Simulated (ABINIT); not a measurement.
# Electron bands of BaS

BaS, cubic, space group Fm3̄m (No. 225), with a = 6.388 Å. The plot shows bands computed with LDA in ABINIT (a plane-wave cutoff of 571 eV). Dots are the computed points. Zero is the top of the valence band.

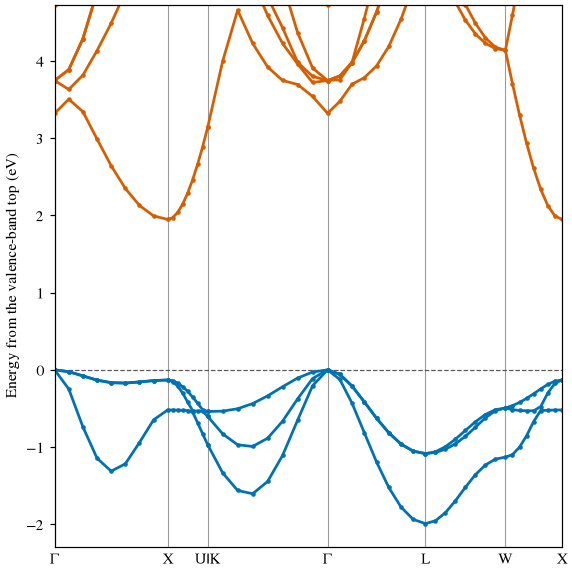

## Exercises

1. Where on the path is the highest filled state?
2. Where is the bottom of the conduction band?
3. Is the gap on this path direct, and how large is it?

## Answers

1. At Γ.
2. At X.
3. Indirect, 1.95 eV; the smallest vertical gap is 2.08 eV.

LDA as a rule gives too small a gap, so the measured one is probably larger. Spin–orbit coupling isn't included.

Wall times in the study that this comes from, which may hold more runs than are used here (ABINIT, LDA, BaS, 2 atoms, cutoff 21 Ha), all on 1 thread of Arm Neoverse V1, shared host:

| run | k-mesh | wall time |
| --- | --- | --- |
| SCF | 6×6×6 | 13 s |
| bands | – | 20 s |

Each time is that of one step. Some steps read the files of earlier runs, which need not all be listed here.
